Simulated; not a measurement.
# KLuS₂: does the functional matter for S of electrons?

KLuS₂, trigonal, space group R3̄m (No. 166), with a = 3.949 Å and c = 21.871 Å. The same cell, computed in the unnamed code with PBEsol, r²SCAN and LDA; rigid bands, constant relaxation time.

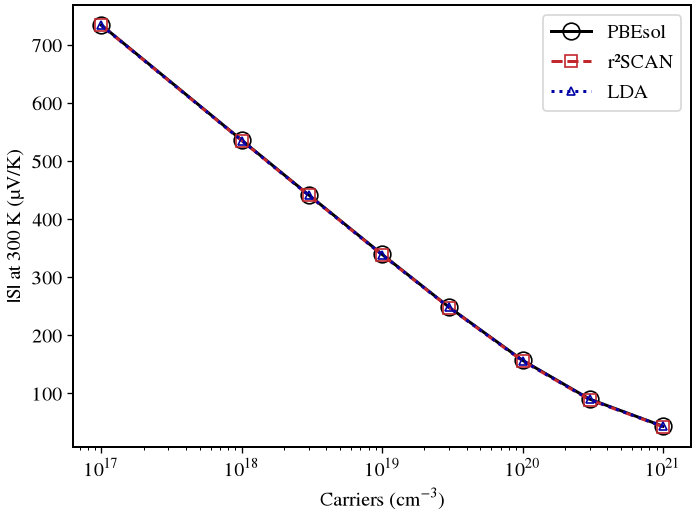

```
functional  gap (eV)  |S| at 10²⁰ cm⁻³ (µV/K)
    PBEsol      2.19                      156
    r²SCAN      2.71                      155
       LDA      2.10                      156
```

The gap ranges from 2.10 to 2.71 eV, but |S| of electrons at 10²⁰ cm⁻³ differs by only 1 µV/K: with one kind of carrier S depends on the shape of its own band edge, not on the gap.

Wall times in the study that this comes from, which may hold more runs than are used here (unnamed code, KLuS2, 4 atoms), all on 2 threads of Intel Xeon Platinum 8488C (Sapphire Rapids), shared host:

| run | level | k-mesh | cutoff | dense mesh | wall time |
| --- | --- | --- | --- | --- | --- |
| SCF | PBEsol | 6×6×6 | 420 eV | – | 3.7 s |
| relaxation of atoms | PBEsol | 9×9×9 | 420 eV | – | 21 s |
| SCF | PBEsol | 9×9×9 | 420 eV | – | 36 s |
| SCF, dense-mesh levels and bands, from a saved state | PBEsol | 9×9×9 | 420 eV | 18×18×18 | 26 s |
| SCF and states at listed k-points, from a saved state | PBEsol | 9×9×9 | 420 eV | – | 7.6 s |
| SCF | r2SCAN | 9×9×9 | 500 eV | – | 11 s |
| SCF, dense-mesh levels and bands, from a saved state | r2SCAN | 9×9×9 | 500 eV | 18×18×18 | 41 s |
| SCF and states at listed k-points, from a saved state | r2SCAN | 9×9×9 | 500 eV | – | 13 s |
| SCF | LDA | 9×9×9 | 420 eV | – | 5.7 s |
| SCF, dense-mesh levels and bands, from a saved state | LDA | 9×9×9 | 420 eV | 18×18×18 | 24 s |
| SCF and states at listed k-points, from a saved state | LDA | 9×9×9 | 420 eV | – | 7.6 s |
